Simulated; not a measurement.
# C2H7AlZn: molecular dynamics (part 1 of 2)

The run: molecular dynamics of C2H7AlZn. Method and program: RKS BLYP/def2-SVP.

The geometry comes from this level: PBE0-D4/def2-TZVP.

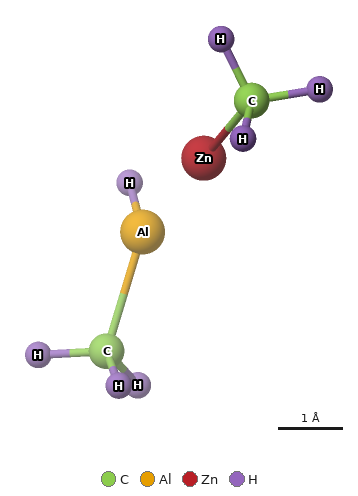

The starting structure (ball-and-stick view, seen at an oblique angle). Sticks mark near contacts.

The input:
```yaml
crystal:
  periodic: [false, false, false]
  atoms:
    - {symbol: C, position_ang: [-1.689058, 2.073777, -0.612206]}
    - {symbol: Al, position_ang: [-1.253512, 0.603129, 0.614264]}
    - {symbol: Zn, position_ang: [0.710153, -0.939136, 0.339807]}
    - {symbol: C, position_ang: [2.248422, -2.145226, 0.123415]}
    - {symbol: H, position_ang: [-2.667486, 1.893307, -1.073866]}
    - {symbol: H, position_ang: [-1.783827, 3.016240, -0.060910]}
    - {symbol: H, position_ang: [-0.963319, 2.220902, -1.414625]}
    - {symbol: H, position_ang: [-2.270972, 0.436579, 1.842518]}
    - {symbol: H, position_ang: [2.698864, -2.035368, -0.867322]}
    - {symbol: H, position_ang: [1.949069, -3.190692, 0.241221]}
    - {symbol: H, position_ang: [3.021655, -1.933522, 0.867704]}
basis:
  gaussian: {orbitals: def2-SVP}
hamiltonian: {xc: {name: BLYP}}
md: {timestep: 1 fs, n_steps: 20, ensemble: nvt_nose_hoover, temperature: 1000, initial_velocities: maxwell_boltzmann, seed: 220}
```

Launched with:
```bash
dft run in.yaml --threads 4 --pin off --events-out ev --progress --plain --max-ram 10444MiB
```

Log:
```
Functional definition: BLYP
  name "BLYP"
  cite "Becke, Phys. Rev. A 38, 3098 (1988) doi:10.1103/PhysRevA.38.3098"
  cite "Lee, Yang & Parr, Phys. Rev. B 37, 785 (1988) doi:10.1103/PhysRevB.37.785"
  parameter beta = 0.0042
  parameter a = 0.04918
  parameter b = 0.132
  parameter c = 0.2533
  parameter d = 0.349
  exchange = b88_x(beta = beta)
  correlation = lyp_c(a = a, b = b, c = c, d = d)
1273 factors; their error is unknown
mean field evaluation 1: about -57174.0419 eV, gradient 9.5e1 eV
mean field evaluation 2: about -57108.9787 eV, gradient 1.6e2 eV
mean field evaluation 4: about -57194.1746 eV, gradient 9.9e0 eV
mean field evaluation 8: about -57194.4533 eV, gradient 2.9e-1 eV
mean field evaluation 16: about -57194.3955 eV, gradient 2.8e-4 eV
mean field -57194.39551598 eV, -2101.8552674587 hartree, gradient 6.2e-5 eV, S^2 0.000000; 0 other end points of the search recorded, 0 dependent functions left out
the calculation of the forces begins
reference -57194.39589279 eV, -2101.8552813059 hartree; 31, 31 occupied and 81, 81 virtual orbitals, 1273 factors
md step     0: t =     0.00 fs  T =  1000.0 K  F+E_penalty+E_count = -57194.39551598 eV  E_kin = 1.163340 eV  conserved = -57193.23217599 eV  (28 SCF iters)
these checks for a lower state are left out or cut short: starts, cluster_reference, orbital_swaps, neighbouring_geometries, increment
1273 factors; their error is unknown
mean field -57194.14103947 eV, -2101.8459156194 hartree, gradient 2.2e-5 eV, S^2 0.000000; 0 other end points of the search recorded, 0 dependent functions left out
[... from here on the field's lines of each further geometry are left out, up to the last ...]
md step     1: t =     1.00 fs  T =   798.2 K  F+E_penalty+E_count = -57194.14103947 eV  E_kin = 0.928530 eV  conserved = -57193.21251428 eV  (29 SCF iters)
md step     2: t =     2.00 fs  T =   576.7 K  F+E_penalty+E_count = -57193.85598377 eV  E_kin = 0.670939 eV  conserved = -57193.18508410 eV  (29 SCF iters)
md step     3: t =     3.00 fs  T =   608.7 K  F+E_penalty+E_count = -57193.90945200 eV  E_kin = 0.708078 eV  conserved = -57193.20149977 eV  (29 SCF iters)
md step     4: t =     4.00 fs  T =   745.2 K  F+E_penalty+E_count = -57194.09138764 eV  E_kin = 0.866943 eV  conserved = -57193.22472929 eV  (31 SCF iters)
md step     5: t =     5.00 fs  T =   717.6 K  F+E_penalty+E_count = -57194.05479086 eV  E_kin = 0.834812 eV  conserved = -57193.22047976 eV  (30 SCF iters)
md step     6: t =     6.00 fs  T =   526.6 K  F+E_penalty+E_count = -57193.81826158 eV  E_kin = 0.612667 eV  conserved = -57193.20632196 eV  (31 SCF iters)
md step     7: t =     7.00 fs  T =   331.6 K  F+E_penalty+E_count = -57193.58112081 eV  E_kin = 0.385780 eV  conserved = -57193.19626972 eV  (31 SCF iters)
md step     8: t =     8.00 fs  T =   267.3 K  F+E_penalty+E_count = -57193.50252207 eV  E_kin = 0.310998 eV  conserved = -57193.19264085 eV  (31 SCF iters)
md step     9: t =     9.00 fs  T =   380.1 K  F+E_penalty+E_count = -57193.63869255 eV  E_kin = 0.442146 eV  conserved = -57193.19792317 eV  (31 SCF iters)
md step    10: t =    10.00 fs  T =   594.3 K  F+E_penalty+E_count = -57193.90257614 eV  E_kin = 0.691359 eV  conserved = -57193.21305417 eV  (30 SCF iters)
md step    11: t =    11.00 fs  T =   724.2 K  F+E_penalty+E_count = -57194.06770936 eV  E_kin = 0.842471 eV  conserved = -57193.22775880 eV  (30 SCF iters)
md step    12: t =    12.00 fs  T =   617.7 K  F+E_penalty+E_count = -57193.93787026 eV  E_kin = 0.718562 eV  conserved = -57193.22257119 eV  (30 SCF iters)
md step    13: t =    13.00 fs  T =   375.5 K  F+E_penalty+E_count = -57193.62722729 eV  E_kin = 0.436877 eV  conserved = -57193.19420702 eV  (29 SCF iters)
md step    14: t =    14.00 fs  T =   309.3 K  F+E_penalty+E_count = -57193.54359056 eV  E_kin = 0.359836 eV  conserved = -57193.18807029 eV  (30 SCF iters)
md step    15: t =    15.00 fs  T =   479.4 K  F+E_penalty+E_count = -57193.76851684 eV  E_kin = 0.557760 eV  conserved = -57193.21566742 eV  (31 SCF iters)
md step    16: t =    16.00 fs  T =   602.0 K  F+E_penalty+E_count = -57193.92059107 eV  E_kin = 0.700316 eV  conserved = -57193.22606557 eV  (32 SCF iters)
md step    17: t =    17.00 fs  T =   517.8 K  F+E_penalty+E_count = -57193.81008531 eV  E_kin = 0.602424 eV  conserved = -57193.21441634 eV  (31 SCF iters)
md step    18: t =    18.00 fs  T =   332.9 K  F+E_penalty+E_count = -57193.57983230 eV  E_kin = 0.387263 eV  conserved = -57193.20010554 eV  (30 SCF iters)
md step    19: t =    19.00 fs  T =   225.3 K  F+E_penalty+E_count = -57193.44566091 eV  E_kin = 0.262088 eV  conserved = -57193.19166598 eV  (31 SCF iters)
the calculation of the forces begins
reference -57193.53907886 eV, -2101.8237939749 hartree; 31, 31 occupied and 81, 81 virtual orbitals, 1273 factors
1273 factors; their error is unknown
mean field evaluation 192: about -57193.5387 eV, gradient 5.0e-2 eV
mean field -57193.53869559 eV, -2101.8237798902 hartree, gradient 1.1e-5 eV, S^2 0.000000; 1 other end points of the search recorded, 0 dependent functions left out
the calculation of the forces begins
reference -57193.53907886 eV, -2101.8237939749 hartree; 31, 31 occupied and 81, 81 virtual orbitals, 1273 factors
md step    20: t =    20.00 fs  T =   304.2 K  F+E_penalty+E_count = -57193.53869559 eV  E_kin = 0.353867 eV  conserved = -57193.19349978 eV  (30 SCF iters)
```

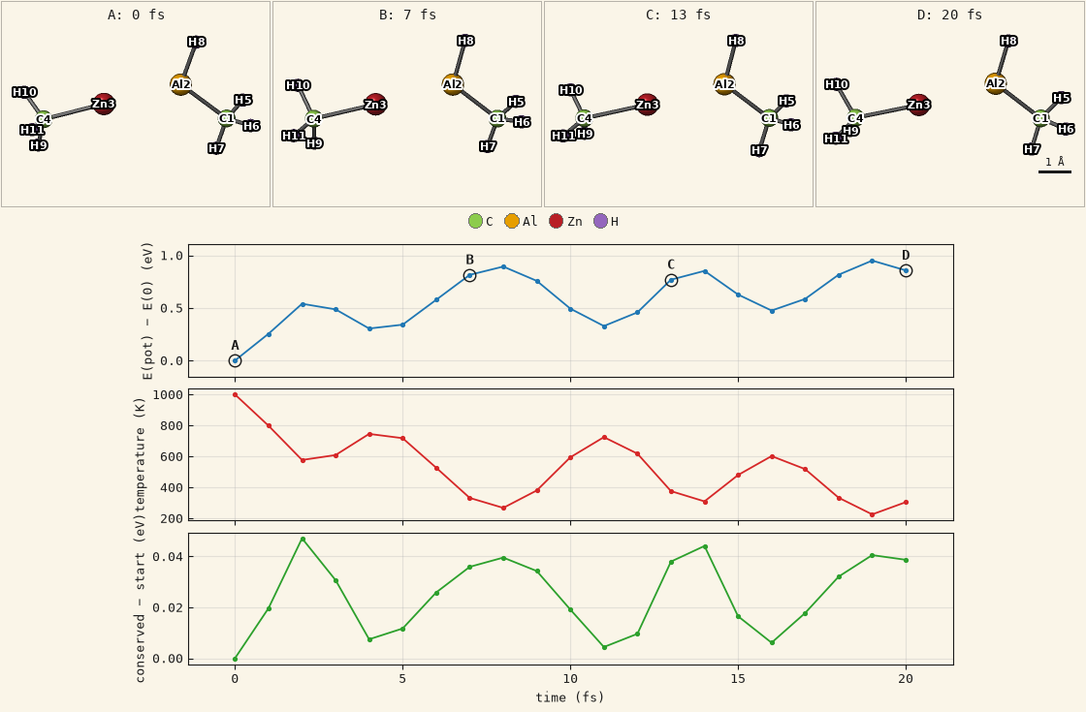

Frames of the molecular dynamics (ball-and-stick, seen at a tilt) above the curves, on which the letters mark them. The trajectory kept here has 21 frames over 20 fs. The temperature starts at 1000 K, ranges from 225 to 1000 K and averages 462 K over the second half. The potential energy ends 0.857 eV above its first value. The conserved quantity stays within 0.047 eV. After an unweighted best fit of the last frame on the first, the root-mean-square displacement is 0.24 Å, and H11 has moved furthest (0.42 Å).

```
Total energy: -57193.53907886 eV, -2101.8237939749 hartree
Atom 0 at    -1.677374     2.077157    -0.585922 Å, force    -2.727019     1.466051     1.691264 eV/Å
Atom 1 at    -1.280980     0.592231     0.643086 Å, force     0.211434    -0.222917    -0.157296 eV/Å
Atom 2 at     0.704859    -0.922063     0.284768 Å, force     0.742481    -0.227640     0.587654 eV/Å
Atom 3 at     2.322418    -2.178219     0.294660 Å, force    -0.956831    -2.904680    -2.205604 eV/Å
Atom 4 at    -2.787546     1.967780    -1.009966 Å, force     2.071868     0.228060     0.246108 eV/Å
Atom 5 at    -1.706056     3.110078    -0.033243 Å, force    -0.311793    -1.328329    -0.188358 eV/Å
Atom 6 at    -0.902143     2.320707    -1.268134 Å, force     0.843518    -0.203743    -1.805914 eV/Å
Atom 7 at    -2.251851     0.345276     1.894276 Å, force    -0.090413     0.038533     0.043306 eV/Å
Atom 8 at     2.360879    -2.430139    -0.927923 Å, force     0.320708     0.609118     2.471372 eV/Å
Atom 9 at     1.938475    -3.284052     0.661227 Å, force     0.719326     2.236434    -0.432575 eV/Å
Atom 10 at     3.389952    -2.084975     0.663225 Å, force    -0.823280     0.309113    -0.249959 eV/Å
Dipole moment:    -0.098405     0.155081    -0.148965 e Å
```

Trajectory as extended XYZ (Å, eV, eV/Å), 19 of the 21 frames kept, from step=0 to step=20:
```
11
Properties=species:S:1:pos:R:3:forces:R:3 step=0 time_fs=0.0 energy=-57194.39552 temperature=1000.0
C    -1.6891    2.0738   -0.6122    0.1004  -0.2200   0.1617
Al   -1.2535    0.6031    0.6143    0.1247  -0.2120   0.1175
Zn    0.7102   -0.9391    0.3398   -0.1697   0.1260   0.0290
C     2.2484   -2.1452    0.1234   -0.2766   0.2181   0.0398
H    -2.6675    1.8933   -1.0739   -0.4882  -0.0752  -0.2293
H    -1.7838    3.0162   -0.0609   -0.0576   0.4762   0.2656
H    -0.9633    2.2209   -1.4146    0.3578   0.0907  -0.4169
H    -2.2710    0.4366    1.8425   -0.0904  -0.0111   0.1023
H     2.6989   -2.0354   -0.8673    0.2386   0.0460  -0.5005
H     1.9491   -3.1907    0.2412   -0.1407  -0.5363   0.0576
H     3.0217   -1.9335    0.8677    0.4017   0.0976   0.3732
11
Properties=species:S:1:pos:R:3:forces:R:3 step=1 time_fs=1.0 energy=-57194.14104 temperature=798.2
C    -1.6900    2.0744   -0.6070    1.9144  -0.7666  -0.4957
Al   -1.2554    0.6051    0.6155    0.1512  -0.3496   0.0802
Zn    0.7093   -0.9385    0.3363   -0.0541   0.1340   0.1446
C     2.2560   -2.1510    0.1328   -0.7684   1.6676   1.5151
H    -2.6217    1.9064   -1.0755   -1.9238  -0.3558  -0.7721
H    -1.7902    2.9761   -0.0397   -0.0246   1.3447   0.6062
H    -0.9650    2.2027   -1.4538   -0.0941   0.1413   0.4608
H    -2.2683    0.4196    1.8465   -0.0856   0.0240   0.0953
H     2.6511   -2.0294   -0.8213    0.9957   0.1877  -2.5310
H     1.9396   -3.1406    0.2632   -0.6627  -2.2655   0.2180
H     3.0626   -1.9629    0.8325    0.5521   0.2382   0.6786
11
Properties=species:S:1:pos:R:3:forces:R:3 step=2 time_fs=2.0 energy=-57193.85598 temperature=576.7
C    -1.6894    2.0744   -0.6022    2.9136  -1.0345  -0.9639
Al   -1.2573    0.6070    0.6168    0.1583  -0.4879   0.0590
Zn    0.7085   -0.9378    0.3329    0.0483   0.1540   0.2576
C     2.2630   -2.1555    0.1434   -0.7388   2.5137   2.5336
H    -2.5943    1.9160   -1.0845   -2.7266  -0.4960  -1.0625
H    -1.7967    2.9487   -0.0127    0.0206   1.7511   0.7064
H    -0.9675    2.1858   -1.4886   -0.3681   0.2326   1.1362
H    -2.2664    0.4028    1.8514   -0.0686   0.0602   0.0737
H     2.6128   -2.0217   -0.7995    1.3113   0.2546  -3.7611
H     1.9238   -3.1121    0.2872   -1.0016  -3.2234   0.3205
H     3.1088   -1.9899    0.8038    0.4517   0.2755   0.7003
11
Properties=species:S:1:pos:R:3:forces:R:3 step=3 time_fs=3.0 energy=-57193.90945 temperature=608.7
C    -1.6864    2.0735   -0.5981    2.4940  -0.8966  -1.3291
Al   -1.2591    0.6087    0.6181    0.1487  -0.6222   0.0569
Zn    0.7077   -0.9371    0.3295    0.1376   0.1788   0.3598
C     2.2694   -2.1579    0.1561   -0.3057   2.1721   2.0782
H    -2.5930    1.9209   -1.1036   -2.3389  -0.4045  -0.7455
H    -1.8031    2.9382    0.0211    0.0991   1.4961   0.3869
H    -0.9736    2.1711   -1.5126   -0.4376   0.3423   1.5154
H    -2.2651    0.3866    1.8570   -0.0417   0.0957   0.0398
H     2.5871   -2.0116   -0.8137    0.9250   0.0454  -3.0495
H     1.8984   -3.1145    0.3143   -0.7810  -2.6395   0.1951
H     3.1594   -2.0144    0.7817    0.1006   0.2324   0.4920
11
Properties=species:S:1:pos:R:3:forces:R:3 step=4 time_fs=4.0 energy=-57194.09139 temperature=745.2
C    -1.6814    2.0720   -0.5952    1.0932  -0.4712  -1.5344
Al   -1.2609    0.6102    0.6194    0.1267  -0.7437   0.0716
Zn    0.7069   -0.9363    0.3262    0.2218   0.1947   0.4421
C     2.2756   -2.1586    0.1704    0.0738   1.0813   0.6826
H    -2.6142    1.9219   -1.1299   -1.1596  -0.1799   0.0097
H    -1.8085    2.9420    0.0586    0.2034   0.8108  -0.2339
H    -0.9838    2.1597   -1.5220   -0.3329   0.4495   1.5914
H    -2.2643    0.3713    1.8630   -0.0091   0.1287  -0.0020
H     2.5703   -2.0010   -0.8571    0.2810  -0.3407  -1.1129
H     1.8655   -3.1422    0.3433   -0.1145  -1.0880  -0.1067
H     3.2109   -2.0366    0.7644   -0.3838   0.1584   0.1926
```

The run behind this (11 atoms in its input) needed 10 s of wall time on 4 threads of AMD EPYC 9R45. The host was shared, and the program was a development build.
